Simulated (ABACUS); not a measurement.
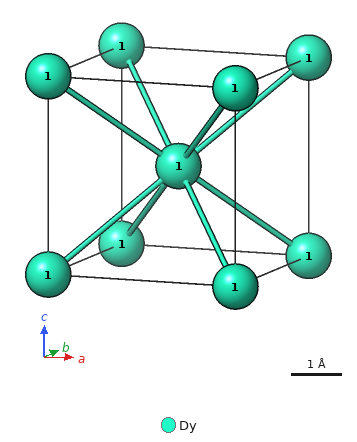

Figure 1. The structure as given in the input (ball-and-stick view of the cell 2 times as large as that of the calculation, set on its symmetry axes, seen slightly off an axis; atoms are numbered from 1 in the order of the input).

**Run report: Dy, single-point calculation at one volume of an equation of state (part 1 of 2)**

The run: single-point calculation at one volume of an equation of state of Dy (Im-3m, 1 atom in the cell). Method and program: Kohn-Sham DFT of a periodic cell, PBE, PseudoDojo NC SR 0.4.1 PBE standard, lanthanides 3+ (f in core), spin-polarised (ABACUS 3.10.1).

The structure derives from a Materials Project entry. It belongs to a series of runs on one base structure; here: volume scaled by 1.02.

Input
```
INPUT_PARAMETERS
suffix              Dy
calculation         scf
basis_type          lcao
pseudo_dir          ./
orbital_dir         ./
symmetry            1
dft_functional      pbe
ecutwfc             100
pseudo_rcut         10
nspin               2
nbands              10
ks_solver           genelpa
smearing_method     fd
smearing_sigma      0.00367493
scf_thr             1e-07
scf_nmax            100
mixing_type         broyden
mixing_beta         0.4
cal_force           1
cal_stress          1
out_mul             1
```

File STRU
```
ATOMIC_SPECIES
Dy 162.5000 Dy.upf

NUMERICAL_ORBITAL
Dy_confined-atom_8au_4s3p3d1f.orb

LATTICE_CONSTANT
1.8897261246

LATTICE_VECTORS
-2.0136300982 2.0136300982 2.0136300982
2.0136300982 -2.0136300982 2.0136300982
2.0136300982 2.0136300982 -2.0136300982

ATOMIC_POSITIONS
Direct

Dy
0.0
1
0.0000000000 0.0000000000 0.0000000000 1 1 1 mag 0
```

File KPT
```
K_POINTS
0
Gamma
9 9 9 0 0 0
```

Command:
```bash
OMP_NUM_THREADS=1 mpirun -np 4 abacus > log
```

Log
```
ABACUS v3.10.1

               Atomic-orbital Based Ab-initio Computation at UStc

 ------------------------------------------------------------------------------------

 READING GENERAL INFORMATION
                           global_out_dir = OUT.Dy/
                           global_in_card = INPUT
                               pseudo_dir = ./
                              orbital_dir = ./
                                    DSIZE = 4
                                    GSIZE = 1

 READING UNITCELL INFORMATION
                                    ntype = 1
                  lattice constant (Bohr) = 1.88973
              lattice constant (Angstrom) = 1

 READING ATOM TYPE 1
                               atom label = Dy
                      L=0, number of zeta = 4
                      L=1, number of zeta = 3
                      L=2, number of zeta = 3
                      L=3, number of zeta = 1
             number of atom for this type = 1
               magnetization of element 1 = 0
          Autoset magnetism for this atom = 1

                        TOTAL ATOM NUMBER = 1
DIRECT COORDINATES
    atom                   x                   y                   z     mag                  vx                  vy                  vz
taud_Dy1            0.0000000000        0.0000000000        0.0000000000  1.0000        0.0000000000        0.0000000000        0.0000000000

                          Volume (Bohr^3) = 220.392
                             Volume (A^3) = 32.6587

 Lattice vectors: (Cartesian coordinate: in unit of a_0)
             -2.01363            +2.01363            +2.01363
             +2.01363            -2.01363            +2.01363
             +2.01363            +2.01363            -2.01363
 Reciprocal vectors: (Cartesian coordinate: in unit of 2 pi/a_0)
                   +0           +0.248308           +0.248308
            +0.248308                  +0           +0.248308
            +0.248308           +0.248308                  +0
 The esolver type has been set to : ksdft_lcao

                PAO radial cut off (Bohr) = 10

 Read in pseudopotential file is Dy.upf
                     pseudopotential type = NC
          exchange-correlation functional = PBE
                 nonlocal core correction = 1
                        valence electrons = 11
                                     lmax = 3
                           number of zeta = 4
                     number of projectors = 7
                           L of projector = 0
                           L of projector = 0
                           L of projector = 1
                           L of projector = 1
                           L of projector = 2
                           L of projector = 2
                           L of projector = 3
     initial pseudo atomic orbital number = 10
 The readin total magnetization is 1

 SETUP THE ELECTRONS NUMBER
            electron number of element Dy = 11
      total electron number of element Dy = 11
            AUTOSET number of electrons:  = 11
                           occupied bands = 6
                                   NLOCAL = 35
                                   NBANDS = 10
                                   NBANDS = 10
                                   NLOCAL = 35

 SETUP THE PLANE WAVE BASIS
 energy cutoff for charge/potential (unit:Ry) = 400
            fft grid for charge/potential = [ 45, 45, 45 ]
                        fft grid division = [ 3, 3, 3 ]
        big fft grid for charge/potential = [ 15, 15, 15 ]
                                     nbxx = 900
                                     nrxx = 24300

 SETUP PLANE WAVES FOR CHARGE/POTENTIAL
                    number of plane waves = 29797
                         number of sticks = 1299

 PARALLEL PW FOR CHARGE/POTENTIAL
     PROC   COLUMNS(POT)             PW
        1            325           7450
        2            325           7450
        3            324           7448
        4            325           7449
 --------------- sum -------------------
        4           1299          29797
                            number of |g| = 268
                                  max |g| = 36.1309
                                  min |g| = 0

----------- Double Check Mixing Parameters Begin ------------
mixing_type: broyden
mixing_beta: 0.4
mixing_gg0: 1
mixing_gg0_min: 0.1
mixing_beta_mag: 1.6
mixing_gg0_mag: 0
mixing_ndim: 8
----------- Double Check Mixing Parameters End ------------

 LATTICE VECTORS: (CARTESIAN COORDINATE: IN UNIT OF A0)
             -2.01363            +2.01363            +2.01363
             +2.01363            -2.01363            +2.01363
             +2.01363            +2.01363            -2.01363
                       right hand lattice = 1
                                   NORM_A = 3.48771
                                   NORM_B = 3.48771
                                   NORM_C = 3.48771
                           ALPHA (DEGREE) = 109.471
                           BETA  (DEGREE) = 109.471
                           GAMMA (DEGREE) = 109.471

 The lattice vectors have been changed (STRU_SIMPLE.cif)

(for optimal symmetric configuration:)
                             BRAVAIS TYPE = 2
                     BRAVAIS LATTICE NAME = 02. Cubic I (body-centered)
                                    ibrav = 2
                                    IBRAV = 2
                                  BRAVAIS = BODY CENTERED CUBIC
                       LATTICE CONSTANT A = 4.02726
Original cell was already a primitive cell.
                        ROTATION MATRICES = 48
              PURE POINT GROUP OPERATIONS = 48
                   SPACE GROUP OPERATIONS = 48
                              POINT GROUP = O_h
               POINT GROUP IN SPACE GROUP = O_h

 SETUP K-POINTS
                                    nspin = 2
                   Input type of k points = Monkhorst-Pack(Gamma)
                                   nkstot = 729
                       right hand lattice = 1
(for reciprocal lattice: )
                             BRAVAIS TYPE = 3
                     BRAVAIS LATTICE NAME = 03. Cubic F (face-centered)
                                    ibrav = 3
                       right hand lattice = 1
(for k-lattice: )
                             BRAVAIS TYPE = 3
                     BRAVAIS LATTICE NAME = 03. Cubic F (face-centered)
                                    ibrav = 3
                       right hand lattice = 1
                        ROTATION MATRICES = 48
                               nkstot_ibz = 35
K-POINTS REDUCTION ACCORDING TO SYMMETRY
     IBZ    DIRECT_X    DIRECT_Y    DIRECT_Z  WEIGHT  ibz2bz
       1  0.00000000  0.00000000  0.00000000  0.0014       0
       2 -0.11111111  0.11111111  0.00000000  0.0165       1
       3 -0.22222222  0.22222222  0.00000000  0.0165       2
       4 -0.33333333  0.33333333  0.00000000  0.0165       3
       5 -0.44444444  0.44444444  0.00000000  0.0165       4
       6 -0.22222222  0.11111111  0.11111111  0.0329      10
       7 -0.11111111 -0.22222222  0.33333333  0.0658      11
       8 -0.44444444  0.33333333  0.11111111  0.0658      12
       9  0.44444444  0.44444444  0.11111111  0.0329      13
      10 -0.22222222 -0.22222222  0.44444444  0.0329      20
      11  0.44444444  0.33333333  0.22222222  0.0658      21
      12  0.33333333  0.33333333  0.33333333  0.0110      30
      13 -0.11111111 -0.11111111  0.33333333  0.0110      91
      14 -0.11111111 -0.22222222  0.44444444  0.0329      92
      15  0.44444444  0.33333333  0.11111111  0.0329      93
      16 -0.11111111  0.11111111  0.11111111  0.0082      98
      17  0.44444444  0.22222222  0.22222222  0.0329     101
      18  0.33333333  0.33333333  0.22222222  0.0329     102
      19 -0.22222222  0.22222222  0.11111111  0.0329     106
      20 -0.33333333  0.33333333  0.11111111  0.0329     114
      21 -0.33333333  0.22222222  0.22222222  0.0329     115
      22 -0.44444444  0.44444444  0.11111111  0.0329     122
      23 -0.44444444  0.33333333  0.22222222  0.0658     123
      24  0.44444444  0.44444444  0.22222222  0.0329     131
      25  0.44444444  0.33333333  0.33333333  0.0329     132
      26  0.22222222  0.22222222  0.33333333  0.0110     182
      27 -0.22222222  0.22222222  0.22222222  0.0082     187
      28 -0.33333333  0.33333333  0.22222222  0.0329     195
      29 -0.44444444  0.44444444  0.22222222  0.0329     203
      30 -0.44444444  0.33333333  0.33333333  0.0329     204
[... 5 further k points ...]

                               nkstot now = 35
[... K-POINTS DIRECT COORDINATES: 35 rows ...]

           k-point number in this process = 35
       minimum distributed K point number = 35
[... stars of the k points ...]
                             nks(nspin=2) = 70
                          nkstot(nspin=2) = 70

[... K-POINTS CARTESIAN COORDINATES: 70 rows ...]

[... K-POINTS DIRECT COORDINATES: 70 rows ...]

 SETUP PLANE WAVES FOR WAVE FUNCTIONS
     energy cutoff for wavefunc (unit:Ry) = 100
              fft grid for wave functions = [ 45, 45, 45 ]
                    number of plane waves = 5425
                         number of sticks = 411

 PARALLEL PW FOR WAVE FUNCTIONS
     PROC   COLUMNS(POT)             PW
        1            102           1354
        2            103           1357
        3            103           1357
        4            103           1357
 --------------- sum -------------------
        4            411           5425

 SET NONLOCAL PSEUDOPOTENTIAL PROJECTORS
 max number of nonlocal projetors among all species is 7

 -------------------------------------------
 SELF-CONSISTENT
 -------------------------------------------

 SETUP SEARCHING RADIUS FOR PROGRAM TO SEARCH ADJACENT ATOMS
                  longest orb rcut (Bohr) = 8
   longest nonlocal projector rcut (Bohr) = 2.54
                     search radius (Bohr) = 21.1
              searching radius is (Bohr)) = 21.1
         searching radius unit is (Bohr)) = 1.89
                         PeriodicBoundary = 1
                        Radius(unit:lat0) = 11.2
                                   glayer = [ 5, 5, 5 ]
                             glayer_minus = [ 4, 4, 4 ]

Find the coordinate range of the input atom(unit:lat0).
                                  min_tau = [ -24.2, -24.2, -24.2 ]
                                  max_tau = [ 24.2, 24.2, 24.2 ]
                                BoxNumber = [ 9, 9, 9 ]

 SETUP EXTENDED REAL SPACE GRID FOR GRID INTEGRATION
                          real space grid = [ 45, 45, 45 ]
                 big cell numbers in grid = [ 15, 15, 15 ]
             meshcell numbers in big cell = [ 3, 3, 3 ]
                        extended fft grid = [ 23, 23, 23 ]
                dimension of extened grid = [ 62, 62, 62 ]
                            UnitCellTotal = 125
              Atom number in sub-FFT-grid = 1
    Local orbitals number in sub-FFT-grid = 35
                                ParaV.nnr = 21060
                                 init_chg = atomic

 LCAO ALGORITHM --------------- ION=   1  ELEC=   1--------------------------------
          total magnetism (Bohr mag/cell) = 0.504387
       absolute magnetism (Bohr mag/cell) = 0.50439
                        nelec for spin up = 5.75219
                      nelec for spin down = 5.24781

 Density error is 0.0747507422406
----------------------------------------------------------
     Energy           Rydberg                 eV
----------------------------------------------------------
 E_KohnSham     -86.8028834021       -1181.0138170985
 E_Harris       -87.1080539400       -1185.1658752748
 E_Fermi        0.7423817914         10.1006224545
----------------------------------------------------------

 LCAO ALGORITHM --------------- ION=   1  ELEC=   2--------------------------------
          total magnetism (Bohr mag/cell) = 0.424451
       absolute magnetism (Bohr mag/cell) = 0.424455
                        nelec for spin up = 5.71223
                      nelec for spin down = 5.28777

 Density error is 0.0420076302113
----------------------------------------------------------
     Energy           Rydberg                 eV
----------------------------------------------------------
 E_KohnSham     -86.8053572173       -1181.0474750802
 E_Harris       -86.9829852338       -1183.4642282295
 E_Fermi        0.7398991441         10.0668443051
----------------------------------------------------------

 LCAO ALGORITHM --------------- ION=   1  ELEC=   3--------------------------------
          total magnetism (Bohr mag/cell) = 0.419534
       absolute magnetism (Bohr mag/cell) = 0.419536
                        nelec for spin up = 5.70977
                      nelec for spin down = 5.29023

 Density error is 0.0142959008275
----------------------------------------------------------
     Energy           Rydberg                 eV
----------------------------------------------------------
 E_KohnSham     -86.8052686362       -1181.0462698734
 E_Harris       -86.9260705488       -1182.6898642134
 E_Fermi        0.7385568150         10.0485809814
----------------------------------------------------------

 LCAO ALGORITHM --------------- ION=   1  ELEC=   4--------------------------------
          total magnetism (Bohr mag/cell) = 0.359628
       absolute magnetism (Bohr mag/cell) = 0.35963
                        nelec for spin up = 5.67981
                      nelec for spin down = 5.32019

 Density error is 0.00420444698284
----------------------------------------------------------
     Energy           Rydberg                 eV
----------------------------------------------------------
 E_KohnSham     -86.8054450637       -1181.0486702924
 E_Harris       -86.8042768704       -1181.0327762065
 E_Fermi        0.7358719674         10.0120517550
----------------------------------------------------------

 LCAO ALGORITHM --------------- ION=   1  ELEC=   5--------------------------------
          total magnetism (Bohr mag/cell) = 0.327273
       absolute magnetism (Bohr mag/cell) = 0.327275
                        nelec for spin up = 5.66364
                      nelec for spin down = 5.33636

 Density error is 0.00210340721932
----------------------------------------------------------
     Energy           Rydberg                 eV
----------------------------------------------------------
 E_KohnSham     -86.8054412559       -1181.0486184847
 E_Harris       -86.7946020605       -1180.9011436649
 E_Fermi        0.7355743583         10.0080025751
----------------------------------------------------------

 LCAO ALGORITHM --------------- ION=   1  ELEC=   6--------------------------------
          total magnetism (Bohr mag/cell) = 0.273713
       absolute magnetism (Bohr mag/cell) = 0.273714
                        nelec for spin up = 5.63686
                      nelec for spin down = 5.36314

 Density error is 0.0015780478657
```

Timing: the PBE equation of state behind this took 25 s of wall time on 4 MPI ranks of Intel Xeon at 2.6 GHz (Ice Lake). The host was shared, so the time is rough.
